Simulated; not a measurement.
**Single-point calculation, with input and output: YTa₂₆N₂₇ (part 1 of 3)**

The run: single-point calculation of YTa₂₆N₂₇ (defect cell, 54 atoms in the cell). Method and program: DFT PBE, scalar-relativistic, plane waves, PAW, spin-polarised.

The structure derives from an entry of the Crystallography Open Database.

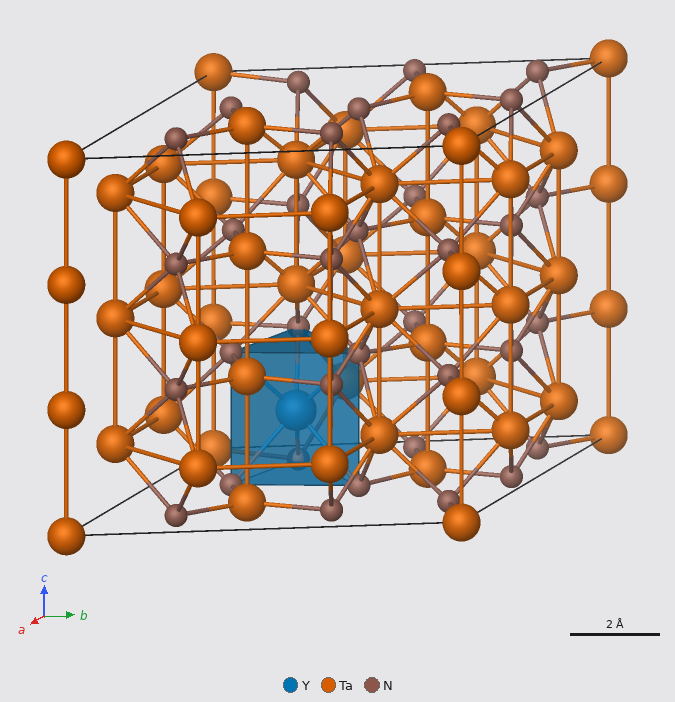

Fig. 1: The input geometry (polyhedral view of the cell of the calculation, seen slightly off an axis; polyhedra are completed across the faces of the cell). An atom can appear more than once, as a periodic image.

### Input
```yaml
crystal:
  lattice:
    - [7.794, 4.499868, 0.0]
    - [-7.794, 4.499868, 0.0]
    - [0.0, 0.0, 8.733]
  atoms:
    - { symbol: "Y", position: [0.3336575199, 0.3341164621, 0.1666817715], spin: 0.2 }
    - { symbol: Ta, position: [0.3336585814, 0.3341131995, 0.5016350333] }
    - { symbol: Ta, position: [0.3336602603, 0.3341139593, 0.8317305756] }
    - { symbol: Ta, position: [0.6669946499, 0.0007796125, 0.1666828395] }
    - { symbol: Ta, position: [0.6669959827, 0.0007823424, 0.5002935516] }
    - { symbol: Ta, position: [0.6669977954, 0.0007847522, 0.8330736737] }
    - { symbol: Ta, position: [0.000324881, 0.6674456099, 0.1666813231] }
    - { symbol: Ta, position: [0.0003238849, 0.6674454934, 0.4997994437] }
    - { symbol: Ta, position: [0.0003288485, 0.6674504781, 0.8335641963] }
    - { symbol: Ta, position: [0.3342327036, 0.9992319907, 0.1666826944] }
    - { symbol: Ta, position: [0.3343185499, 0.9990050224, 0.5008941851] }
    - { symbol: Ta, position: [0.3343206489, 0.9990054139, 0.8324690134] }
    - { symbol: Ta, position: [0.6685418347, 0.6695677048, 0.1666814796] }
    - { symbol: Ta, position: [0.6687682561, 0.6698807855, 0.5008968234] }
    - { symbol: Ta, position: [0.6687674032, 0.6698818588, 0.8324715252] }
    - { symbol: Ta, position: [-0.0017954867, 0.3335404188, 0.1666838946] }
    - { symbol: Ta, position: [-0.0021054877, 0.3334558221, 0.5008938602] }
    - { symbol: Ta, position: [-0.0021005789, 0.3334586651, 0.8324690615] }
    - { symbol: Ta, position: [0.0005331662, 0.001042941, -0.0009312673] }
    - { symbol: Ta, position: [0.0005331495, 0.0010456285, 0.3342896603] }
    - { symbol: Ta, position: [0.0013202491, 0.0012034288, 0.6666818423] }
    - { symbol: Ta, position: [0.3337181071, 0.6672426901, -0.0009252693] }
    - { symbol: Ta, position: [0.3337159231, 0.6672395123, 0.3342980186] }
    - { symbol: Ta, position: [0.3330842841, 0.6664544789, 0.6666833442] }
    - { symbol: Ta, position: [0.6667327101, 0.3340552035, -0.0009305756] }
    - { symbol: Ta, position: [0.6667328056, 0.3340607979, 0.3342942239] }
    - { symbol: Ta, position: [0.6665734768, 0.334688676, 0.6666820754] }
    - { symbol: "N", position: [0.1315925716, 0.8692536555, 3.81613e-05] }
    - { symbol: "N", position: [0.1315906055, 0.869251536, 0.3333249583] }
    - { symbol: "N", position: [0.1311085871, 0.8689253415, 0.6666825331] }
    - { symbol: "N", position: [0.4710483449, 0.544031773, -0.0087942895], spin: 0.2 }
    - { symbol: "N", position: [0.4710521007, 0.5440307356, 0.3421608381], spin: 0.2 }
    - { symbol: "N", position: [0.465998847, 0.5379351921, 0.6666830552] }
    - { symbol: "N", position: [0.7961466614, 0.2026930946, -0.0005576036] }
    - { symbol: "N", position: [0.7961446387, 0.2026960827, 0.3339222864] }
    - { symbol: "N", position: [0.7960266308, 0.2028644658, 0.6666811866] }
    - { symbol: "N", position: [0.4061865641, 0.1967162259, -0.008788041], spin: 0.2 }
    - { symbol: "N", position: [0.4061866381, 0.1967241053, 0.3421604668], spin: 0.2 }
    - { symbol: "N", position: [0.4051424911, 0.2017752311, 0.6666809924] }
    - { symbol: "N", position: [0.7397549432, 0.8716278072, -0.0005565133] }
    - { symbol: "N", position: [0.7397592977, 0.8716307783, 0.3339184081] }
    - { symbol: "N", position: [0.7400470287, 0.8717495486, 0.6666838717] }
    - { symbol: "N", position: [0.0708723913, 0.536186539, 4.33425e-05] }
    - { symbol: "N", position: [0.0708702513, 0.5361851606, 0.3333229752] }
    - { symbol: "N", position: [0.0710211088, 0.5366685831, 0.6666805123] }
    - { symbol: "N", position: [0.1237387461, 0.2615845129, -0.0087960538], spin: 0.2 }
    - { symbol: "N", position: [0.1237403376, 0.2615936873, 0.3421517767], spin: 0.2 }
    - { symbol: "N", position: [0.1298352405, 0.2626303601, 0.6666837281] }
    - { symbol: "N", position: [0.4650863921, 0.9280181085, -0.0005559136] }
    - { symbol: "N", position: [0.4650846547, 0.9280182003, 0.3339197878] }
    - { symbol: "N", position: [0.4649140596, 0.9277316199, 0.6666844942] }
    - { symbol: "N", position: [0.7985216905, 0.5969032632, 3.95218e-05] }
    - { symbol: "N", position: [0.7985213159, 0.5969050807, 0.3333243371] }
    - { symbol: "N", position: [0.7988514535, 0.5967531778, 0.6666853864] }
magnetization:
  spin_polarized: true
basis:
  ecutwfc: 420
  fft_grid_basis: typed
kpoints:
  mp_grid: { grid: [3, 3, 2] }
hamiltonian:
  xc: pbe
  pseudopotentials: { kind: paw }
scf:
  occupations: { method: gaussian, width: 0.05 }
output:
  forces: true
  stress: false
  eigenvalues: true
  bader: true
  write_density: true
  volumetric_format: npy
  populations: true
```

Hardware: 8 threads of Arm Neoverse V2, 24 GiB of memory available, shared host.

Command:
```bash
dft run input.yaml --threads 8 --pin off --max-ram 16384MiB --backend cpu --events-out ev --progress --plain --runs-dir out
```

### Output
```
Warning: the atoms were moved onto the symmetric positions of the space group found under crystal.symmetry.tolerance 1.0e-5 (fractional; no operation is sought that the atoms, as they stand in a round, miss by more than twice it, and no atom is moved by as much as it), and the run uses the moved positions. Before a round's move an operation carried an atom to 1.17e-4 Å from where it should land, the largest such distance. Atom 46 (counting from 0) moved farthest, by 7.48e-5 Å; the longest move in fractions of the cell, of whichever atom, is 0.81 of the tolerance, in 1 round. To run the atoms as typed, lower crystal.symmetry.tolerance until the operations that they miss are no longer found, or set crystal.symmetry.detect: false (a key that needs symmetry detection or time reversal refuses this as the deck is read). The positions used, in the order of the run's atom list: position: [0.33366069835555556, 0.3341143854648148, 0.16668242969444444]; position: [0.33366069835555556, 0.3341143854648148, 0.5016346585444446]; position: [0.33366069835555556, 0.3341143854648148, 0.8317302008444444]; position: [0.6669940316888889, 0.0007810521314814774, 0.16668242969444444]; position: [0.6669940316888889, 0.0007810521314815164, 0.5002923686444445]; position: [0.6669940316888889, 0.0007810521314815164, 0.8330724907444444]; position: [0.00032736502222219086, 0.6674477187981481, 0.16668242969444444]; position: [0.0003273650222222378, 0.6674477187981481, 0.4998000533944445]; position: [0.0003273650222222378, 0.6674477187981481, 0.8335648059944445]; position: [0.3342334166555556, 0.9992324689648149, 0.16668242969444444]; position: [0.3343193144555555, 0.9990067559981481, 0.5008949744611111]; position: [0.3343193144555555, 0.9990067559981481, 0.8324698849277778]; position: [0.6685426148555556, 0.6695690202648148, 0.16668242969444444]; position: [0.6687683278222222, 0.6698806310314814, 0.5008949744611111]; position: [0.6687683278222222, 0.6698806310314814, 0.8324698849277778]; position: [-0.0017939364444445008, 0.33354166716481476, 0.16668242969444444]; position: [-0.0021055472111111517, 0.33345576936481486, 0.5008949744611111]; position: [-0.002105547211111077, 0.33345576936481486, 0.8324698849277778]; position: [0.0005331315222222118, 0.0010435323981481338, -0.0009290728055555387]; position: [0.0005331315222222118, 0.0010435323981481338, 0.3342939321944445]; position: [0.0013210214888889039, 0.001200971198148162, 0.6666824296944445]; position: [0.3337174121222222, 0.6672419522981482, -0.0009290728055555457]; position: [0.3337174121222222, 0.6672419522981482, 0.3342939321944445]; position: [0.33308696095555557, 0.6664540623314815, 0.6666824296944445]; position: [0.6667315514222222, 0.33405767169814815, -0.0009290728055555937]; position: [0.6667315514222222, 0.33405767169814815, 0.3342939321944445]; position: [0.6665741126222222, 0.3346881228648148, 0.6666824296944445]; position: [0.13159016752222225, 0.8692532401481482, 4.055552777778576e-5]; position: [0.13159016752222225, 0.8692532401481482, 0.3333243038611111]; position: [0.13110794112222227, 0.8689231900314816, 0.6666824296944445]; position: [0.47105390350555554, 0.5440337681148149, -0.008792814622222183]; position: [0.47105390350555554, 0.5440337681148149, 0.34215767401111113]; position: [0.46600027685555556, 0.5379367893314815, 0.6666824296944445]; position: [0.7961436944555556, 0.20269334978148149, -0.000555989105555511]; position: [0.7961436944555556, 0.20269334978148149, 0.3339208484944444]; position: [0.7960255791888889, 0.20286368089814819, 0.6666824296944445]; position: [0.4061868758555556, 0.19672118031481484, -0.008792814622222266]; position: [0.4061868758555556, 0.19672118031481484, 0.34215767401111113]; position: [0.40514352372222223, 0.2017748069648148, 0.6666824296944445]; position: [0.7397566665722223, 0.8716313893648148, -0.0005559891055555726]; position: [0.7397566665722223, 0.8716313893648148, 0.3339208484944444]; position: [0.7400451129555555, 0.8717495046314815, 0.6666824296944445]; position: [0.07087008387222223, 0.5361849162981481, 4.055552777778576e-5]; position: [0.07087008387222223, 0.5361849162981481, 0.3333243038611111]; position: [0.07102226015555559, 0.5366671426981482, 0.6666824296944445]; position: [0.12374131570555555, 0.2615882079648148, -0.008792814622222199]; position: [0.12374131570555555, 0.2615882079648148, 0.34215767401111113]; position: [0.12983829448888892, 0.26263156009814814, 0.6666824296944445]; position: [0.46508173403888886, 0.9280184172481482, -0.000555989105555565]; position: [0.46508173403888886, 0.9280184172481482, 0.3339208484944444]; position: [0.4649114029222222, 0.9277299708648148, 0.6666824296944445]; position: [0.7985218436722222, 0.5969049999481482, 4.055552777778576e-5]; position: [0.7985218436722222, 0.5969049999481482, 0.3333243038611111]; position: [0.7988518937888889, 0.5967528236648149, 0.6666824296944445]; The lattice was moved too: crystal.lattice keeps the space group found at crystal.symmetry.tolerance 1.0e-5 only nearly: the operation that it misses by the most changes a squared length by the fraction 7.45e-10. The run uses the lattice that is a stretch of the typed one, with no rotation, onto the one that keeps every operation to a double's rounding (on a very oblique basis the stretch itself rounds by more); the deck's lattice vector that moved farthest moved by 1.94e-9 Å. To run the lattice as typed, set crystal.symmetry.detect: false, as for the atoms. crystal.lattice made exact, in Å and degrees: [[7.794000001676674, 4.499867999031972, 0.0], [-7.794000001676674, 4.499867999031972, 0.0], [0.0, 0.0, 8.733]]. Pasted over the deck's crystal.lattice, beside positions in fractional coordinates, it runs the same cell (given as lengths and angles, that cell in the form's own orientation, a rigid turn of the misfit's size from the one run here, for which a checkpoint.post_process_only pass over this run's state can be refused: where this run relaxes nothing, give such a pass this deck's own crystal.lattice, as typed; behind a relaxation, as crystal.lattice, the state's own cell, identity.cell in its checkpoint.json), and a matrix so pasted ends this notice, except on a very skew basis of the lattice, where the rounding of the pasted numbers themselves can read as a misfit: the cell is then moved again, and that move is told again. The lattice as run is in this notice's lattice.as_run_ang field (Run.prep()["deck_notices"] in Python, the deck_notice line of an events file, deck_notices of dft run --dry-run=json, or deck_notices in record.json in the deck's checkpoint.write directory).
Engine: dft, aarch64-unknown-linux-gnu
Pseudopotentials: kind: paw
Pseudopotential: Y, paw, valence charge 11, recommended cutoff 420 eV (normal), Y.paw
Pseudopotential: Ta, paw, valence charge 13, recommended cutoff 420 eV (normal), Ta.paw
Pseudopotential: N, paw, valence charge 5, recommended cutoff 420 eV (normal), N.paw
Functional definition: PBE
  parameter kappa = 0.804
  parameter beta = 0.06672455060314922
  exchange = pbe_x(kappa = kappa, mu = beta*pi^2/3)
  correlation = pbe_c(beta = beta)
Crystal: 54 atoms, lattice volume = 612.567 Å³
Basis set: ecut = 420 eV, 11897 PW (Γ), exchange–correlation on 128×128×120 points (8 copies of the dense FFT grid, shifted against one another)
Bands: 297, of which v1, the nominal top of the filled ones, is band 242 counted from 1 (241 counted from 0)
Symmetry: 6 space group operations
Space group: P-6 (ITA 174), of the structure as read, at distance tolerance 8.5e-5 Å
Magnetic group: BNS 174.133 (UNI 1363), of the structure as read, at distance tolerance 8.5e-5 Å
k-points: 6 of 18 (time reversal used)
Non-local potential: Y, projectors of the file, l = 0: 3, l = 1: 2, l = 2: 2, l = 3: 1
Non-local potential: Ta, projectors of the file, l = 0: 3, l = 1: 2, l = 2: 2, l = 3: 1
Non-local potential: N, projectors of the file, l = 0: 2, l = 1: 2, l = 2: 1
PAW form: soft (Blöchl's): semilocal exchange-correlation on the pseudo side does not see the compensation charge
PAW one-centre angular grid: Y, 590 points (default); XC on 64 Gauss nodes
PAW one-centre angular grid: Ta, 590 points (default); XC on 64 Gauss nodes
PAW one-centre angular grid: N, 110 points (default); XC on 64 Gauss nodes
Initial density: superposition of atomic densities (chi_scale 0.1, normalization cell, long waves kept (reshape's long-wave potential 0.06 eV rms))
Starting moments: Σ|m| = 1.4 μB on 7 of 54 sites
Initial wavefunctions: pseudopotential atomic-orbital guess
Functional: x = pbe(κ = 0.804, μ = 0.2195149727645171), c = pbe(β = 0.06672455060314922)
```

Timing: the run behind this (54 atoms in its input) took 2.6 min of wall time on 8 threads of Arm Neoverse V2. The machine was shared, and the program was a development build.
